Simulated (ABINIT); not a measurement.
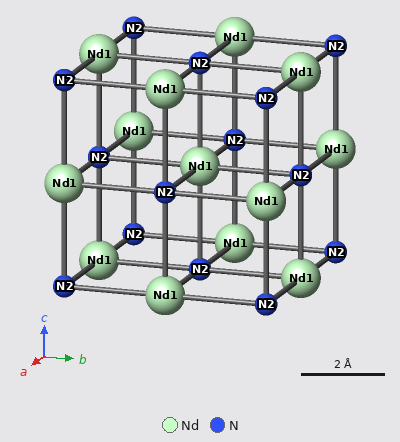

The input geometry (ball-and-stick view of the cell 4 times as large as that of the calculation, set on its symmetry axes, seen slightly off an axis; atoms are numbered from 1 in the order of the input). Near neighbours in the crystal (not all of them lie inside the picture): Nd has 6 N at 2.58 Å; N has 6 Nd at 2.58 Å.

**Run report: NdN, optical-spectrum calculation (part 1 of 2)**

NdN (Fm-3m, 2 atoms in the cell), computed with Kohn-Sham DFT of a periodic cell, PBE, PseudoDojo NC SR PBE v0.4 lanthanides 3+ (4f in core; v0.4.1 standard for the other elements), spin-polarised (ABINIT 10.8.3).

The structure derives from an entry of the Crystallography Open Database.

**The input**
```
ndtset 3

pp_dirpath "./"
pseudos "Nd.upf, N.upf"

acell 3*1.0 Angstrom
rprim
     0.0000000000     2.5785609300     2.5785609300
     2.5785609300     0.0000000000     2.5785609300
     2.5785609300     2.5785609300     0.0000000000
ntypat 2
znucl 60 7
natom 2
typat 1 2
chkprim 0
chksymtnons 0
tolsym 1.0e-6
xred
            1/2            1/2            1/2
            0.0            0.0            0.0

ecut 1142.878222 eV
ecutsm 0.5

ngkpt 6 6 6
nshiftk 4
shiftk
     0.5000000000     0.5000000000     0.5000000000
     0.5000000000     0.0000000000     0.0000000000
     0.0000000000     0.5000000000     0.0000000000
     0.0000000000     0.0000000000     0.5000000000
istwfk *1

ixc 11

occopt 3
tsmear 0.05 eV

nsppol 2
spinat
     0.0000000000     0.0000000000     3.0000000000
     0.0000000000     0.0000000000     0.0000000000

nstep 80

iomode 3
prteig 0
prtebands 0

nband1 16
tolvrs1 1.0e-12
prtden1 1
prtwf1 0
kptopt1 1

iscf2 -3
getden2 1
nband2 18
nbdbuf2 4
tolwfr2 1.0e-12
nstep2 120
prtden2 0
kptopt2 1

optdriver3 8
wfk_task3 "wfk_optics_fullbz"
getwfk3 2
nband3 14
kptopt3 1
prtevk3 1
inclvkb3 2
```

**File optic.abi**
```
&FILES
 ddkfile_1 = 'runo_DS3_1_EVK.nc',
 ddkfile_2 = 'runo_DS3_2_EVK.nc',
 ddkfile_3 = 'runo_DS3_3_EVK.nc',
 wfkfile = 'runo_DS3_WFK.nc'
/
&PARAMETERS
 broadening = 0.003675,
 domega = 0.002,
 maxomega = 0.8,
 scissor = 0.000000,
 tolerance = 0.002
/
&COMPUTATIONS
 num_lin_comp = 1,
 lin_comp = 11,
 num_nonlin_comp = 0
/
```

Command:
```bash
abinit run.abi > log 2>&1
optic optic.abi > optic.log 2>&1
```

**Log**
```
.Version 10.8.3 of ABINIT
 DATASET    1 : space group Fm -3 m (#225); Bravais cF (face-center cubic)
================================================================================
 Values of the parameters that define the memory need for DATASET  1.
     intxc =       0    ionmov =       0      iscf =       7    lmnmax =       7
     lnmax =       7     mgfft =      45  mpssoang =       4    mqgrid =    3001
     natom =       2  nloc_mem =       1    nspden =       2   nspinor =       1
    nsppol =       2      nsym =      48    n1xccc =    2501    ntypat =       2
    occopt =       3   xclevel =       2
       mpw =        3027          nfft =       91125          nkpt =          28
================================================================================
================================================================================

 DATASET    2 : space group Fm -3 m (#225); Bravais cF (face-center cubic)
================================================================================
 Values of the parameters that define the memory need for DATASET  2.
     intxc =       0    ionmov =       0      iscf =      -3    lmnmax =       7
     lnmax =       7     mgfft =      45  mpssoang =       4    mqgrid =    3001
     natom =       2  nloc_mem =       1    nspden =       2   nspinor =       1
    nsppol =       2      nsym =      48    n1xccc =    2501    ntypat =       2
    occopt =       3   xclevel =       2
       mpw =        3027          nfft =       91125          nkpt =          28
================================================================================
================================================================================

 DATASET    3 : space group Fm -3 m (#225); Bravais cF (face-center cubic)
================================================================================
 Values of the parameters that define the memory need for DATASET  3.
     intxc =       0    ionmov =       0      iscf =       7    lmnmax =       7
     lnmax =       7     mgfft =      45  mpssoang =       4    mqgrid =    3001
     natom =       2  nloc_mem =       1    nspden =       2   nspinor =       1
    nsppol =       2      nsym =      48    n1xccc =    2501    ntypat =       2
    occopt =       3   xclevel =       2
       mpw =        3027          nfft =       91125          nkpt =          28
================================================================================
================================================================================

--------------------------------------------------------------------------------
------------- Echo of variables that govern the present computation ------------
--------------------------------------------------------------------------------
 -outvars: echo values of preprocessed input variables --------
            acell      1.8897261259E+00  1.8897261259E+00  1.8897261259E+00 Bohr
              amu      1.44240000E+02  1.40067400E+01
          chkprim           0
      chksymtnons           0
             ecut      4.20000000E+01 Hartree
           ecutsm      5.00000000E-01 Hartree
           getden1          0
           getden2          1
           getden3          0
           getwfk1          0
           getwfk2          0
           getwfk3          2
             iscf1          7
             iscf2         -3
             iscf3          7
              ixc          11
           jdtset        1    2    3
         kptrlatt        6   -6    6     -6    6    6     -6   -6    6
          kptrlen      5.84732875E+01
            natom           2
            nband1         16
            nband2         18
            nband3         14
           nbdbuf1          0
           nbdbuf2          4
           nbdbuf3          0
           ndtset           3
            ngfft          45      45      45
             nkpt          28
           nspden           2
           nsppol           2
            nstep1         80
            nstep2        120
            nstep3         80
             nsym          48
           ntypat           2
           occopt           3
        optdriver1          0
        optdriver2          0
        optdriver3          8
           prtden1          1
           prtden2          0
           prtden3          1
        prtebands           0
           prteig           0
           prtevk1          0
           prtevk2          0
           prtevk3          1
            prtwf1          0
            prtwf2          1
            prtwf3          1
            rprim      0.0000000000E+00  2.5785609300E+00  2.5785609300E+00
                       2.5785609300E+00  0.0000000000E+00  2.5785609300E+00
                       2.5785609300E+00  2.5785609300E+00  0.0000000000E+00
           shiftk      5.00000000E-01  5.00000000E-01  5.00000000E-01
          spgroup         225
           spinat      0.0000000000E+00  0.0000000000E+00  3.0000000000E+00
                       0.0000000000E+00  0.0000000000E+00  0.0000000000E+00
           tolsym      1.00000000E-06
           tolvrs1     1.00000000E-12
           tolvrs2     0.00000000E+00
           tolvrs3     0.00000000E+00
           tolwfr1     0.00000000E+00
           tolwfr2     1.00000000E-12
           tolwfr3     0.00000000E+00
           tsmear      1.83746611E-03 Hartree
            typat      1  2
         wfk_task1          0
         wfk_task2          0
         wfk_task3          7
           xangst      2.5785609300E+00  2.5785609300E+00  2.5785609300E+00
                       0.0000000000E+00  0.0000000000E+00  0.0000000000E+00
            xcart      4.8727739567E+00  4.8727739567E+00  4.8727739567E+00
                       0.0000000000E+00  0.0000000000E+00  0.0000000000E+00
             xred      5.0000000000E-01  5.0000000000E-01  5.0000000000E-01
                       0.0000000000E+00  0.0000000000E+00  0.0000000000E+00
            znucl       60.00000    7.00000

================================================================================

 chkinp: Checking input parameters for consistency, jdtset=   1.

 chkinp: Checking input parameters for consistency, jdtset=   2.

 chkinp: Checking input parameters for consistency, jdtset=   3.

================================================================================
== DATASET  1 ==================================================================

--- !DatasetInfo
iteration_state: {dtset: 1, }
dimensions: {natom: 2, nkpt: 28, mband: 16, nsppol: 2, nspinor: 1, nspden: 2, mpw: 3027, }
cutoff_energies: {ecut:  42.0, pawecutdg:  -1.0, }
electrons: {nelect:   1.60000000E+01, charge:   0.00000000E+00, occopt:   3.00000000E+00, tsmear:   1.83746611E-03, }
meta: {optdriver: 0, ionmov: 0, optcell: 0, iscf: 7, paral_kgb: 0, }
...

 Exchange-correlation functional for the present dataset will be:
  GGA: Perdew-Burke-Ernzerhof functional - ixc=11
  J.P.Perdew, K.Burke, M.Ernzerhof, PRL 77, 3865 (1996)

 Real(R)+Recip(G) space primitive vectors, cartesian coordinates (Bohr,Bohr^-1):
 R(1)=  0.0000000  4.8727740  4.8727740  G(1)= -0.1026110  0.1026110  0.1026110
 R(2)=  4.8727740  0.0000000  4.8727740  G(2)=  0.1026110 -0.1026110  0.1026110
 R(3)=  4.8727740  4.8727740  0.0000000  G(3)=  0.1026110  0.1026110 -0.1026110
 Unit cell volume ucvol=  2.3139757E+02 bohr^3
 Angles (23,13,12)=  6.00000000E+01  6.00000000E+01  6.00000000E+01 degrees

 getcut: wavevector=  0.0000  0.0000  0.0000  ngfft=  45  45  45
         ecut(hartree)=     42.000   => boxcut(ratio)=   2.18863

--- Pseudopotential description ------------------------------------------------
- pspini: atom type   1  psp file is ./Nd.upf
  60.00000  11.00000  180302                  znucl, zion, pspdat
12 -101130 3 -1 1764                          pspcod,pspxc,lmax,lloc,mmax
     nproj     2     2     2     1

- pspini: atom type   2  psp file is ./N.upf
   7.00000   5.00000  171031                  znucl, zion, pspdat
12 -101130 1 -1 1058                          pspcod,pspxc,lmax,lloc,mmax
     nproj     2     2     0     0

   6.44662462E+02                                ecore*ucvol(ha*bohr**3)
--------------------------------------------------------------------------------

================================================================================

--- !BeginCycle
iteration_state: {dtset: 1, }
solver: {iscf: 7, nstep: 80, nline: 4, wfoptalg: 0, }
tolerances: {tolvrs: 1.00E-12, }
...

     iter   Etot(hartree)      deltaE(h)  residm     vres2   difmagsph maxmagsph
 ETOT  1  -48.407321884721    -4.841E+01 8.541E-02 4.131E+03 1.034E-01 1.034E-01
 ETOT  2  -47.884868534574     5.225E-01 2.524E-02 1.172E+04 4.965E-03 1.083E-01
 ETOT  3  -48.686462591167    -8.016E-01 9.245E-03 8.661E+01 1.731E-02 9.101E-02
 ETOT  4  -48.692032457567    -5.570E-03 4.062E-03 3.044E+00 2.155E-02 6.946E-02
 ETOT  5  -48.692121719438    -8.926E-05 6.658E-04 1.370E+00 3.233E-02 3.713E-02
 ETOT  6  -48.692247710393    -1.260E-04 8.772E-04 9.034E-02 5.957E-03 3.118E-02
 ETOT  7  -48.692272924898    -2.521E-05 2.131E-04 3.078E-02 1.865E-02 1.252E-02
 ETOT  8  -48.692277490017    -4.565E-06 2.082E-04 7.743E-03 8.769E-03 3.753E-03
 ETOT  9  -48.692278434085    -9.441E-07 1.029E-04 8.658E-05 4.241E-03 4.874E-04
 ETOT 10  -48.692278442232    -8.147E-09 1.269E-04 1.629E-05 3.992E-04 8.816E-05
 ETOT 11  -48.692278443689    -1.456E-09 7.216E-05 1.293E-07 7.790E-05 1.026E-05
 ETOT 12  -48.692278443701    -1.236E-11 8.536E-05 5.727E-10 9.339E-06 9.215E-07
 ETOT 13  -48.692278443700     6.679E-13 4.770E-05 4.686E-12 9.257E-07 1.961E-08
 ETOT 14  -48.692278443700     5.684E-14 5.506E-05 3.224E-13 1.419E-08 0.000E+00

 At SCF step   14       vres2   =  3.22E-13 < tolvrs=  1.00E-12 =>converged.

 Cartesian components of stress tensor (hartree/bohr^3)
  sigma(1 1)= -3.15133615E-07  sigma(3 2)=  0.00000000E+00
  sigma(2 2)= -3.15133615E-07  sigma(3 1)=  0.00000000E+00
  sigma(3 3)= -3.15133615E-07  sigma(2 1)=  0.00000000E+00

--- !ResultsGS
iteration_state: {dtset: 1, }
comment   : Summary of ground state results
lattice_vectors:
- [  0.0000000,   4.8727740,   4.8727740, ]
- [  4.8727740,   0.0000000,   4.8727740, ]
- [  4.8727740,   4.8727740,   0.0000000, ]
lattice_lengths: [   6.89114,    6.89114,    6.89114, ]
lattice_angles: [ 60.000,  60.000,  60.000, ] # degrees, (23, 13, 12)
lattice_volume:   2.3139757E+02
convergence: {deltae:  5.684E-14, res2:  3.224E-13, residm:  5.506E-05, diffor: null, }
etotal    :  -4.86922784E+01
entropy   :   0.00000000E+00
fermie    :   2.67829668E-01
cartesian_stress_tensor: # hartree/bohr^3
- [ -3.15133615E-07,   0.00000000E+00,   0.00000000E+00, ]
- [  0.00000000E+00,  -3.15133615E-07,   0.00000000E+00, ]
- [  0.00000000E+00,   0.00000000E+00,  -3.15133615E-07, ]
pressure_GPa:   9.2716E-03
xred      :
- [  5.0000E-01,   5.0000E-01,   5.0000E-01, Nd]
- [  0.0000E+00,   0.0000E+00,   0.0000E+00,  N]
cartesian_forces: # hartree/bohr
- [ -0.00000000E+00,  -0.00000000E+00,  -0.00000000E+00, ]
- [ -0.00000000E+00,  -0.00000000E+00,  -0.00000000E+00, ]
force_length_stats: {min:   0.00000000E+00, max:   0.00000000E+00, mean:   0.00000000E+00, }
...

 Integrated electronic and magnetization densities in atomic spheres:
```
